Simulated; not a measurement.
# SrBi₃: phonon widths from electron–phonon coupling

SrBi₃ in the cubic space group Pm3̄m, a = 4.984 Å. Computed with PBEsol: phonons by linear response on 3 × 3 × 3 wavevectors and couplings interpolated to a 16 × 16 × 16 mesh, at the computed lattice constants. The area of each dot shows the half width of that phonon.

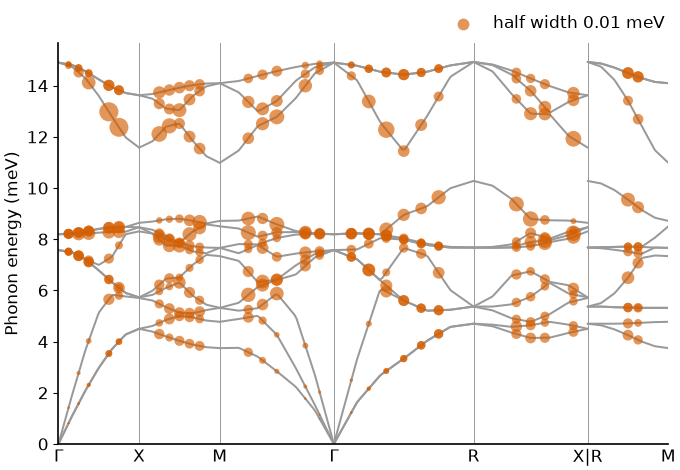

Phonons decay into electron–hole pairs, which gives them a width. The largest half width on these lines is 0.026 meV, for a phonon of 13.0 meV between X and Γ, about 38 % of the way from X. Dots stand at the 27 wavevectors for which widths are at hand; bare stretches of the lines say nothing on damping. Summed over the whole zone the coupling constant is λ = 0.74. Halving the mesh of the coupling within this run changes λ by 11 %, so it is settled no better than that.

Spin–orbit coupling is left out; with Bi in the crystal it can change these values noticeably.

Measured cost: 59 s on 1 × NVIDIA GB200 (shared by up to 2 runs) with 16 threads of Arm Neoverse V2, shared host (DFPT phonons and electron-phonon coupling, PBEsol, SrBi3, 4 atoms, k-mesh 12×12×12, cutoff 420 eV, q-mesh 3×3×3, dense mesh 16×16×16).
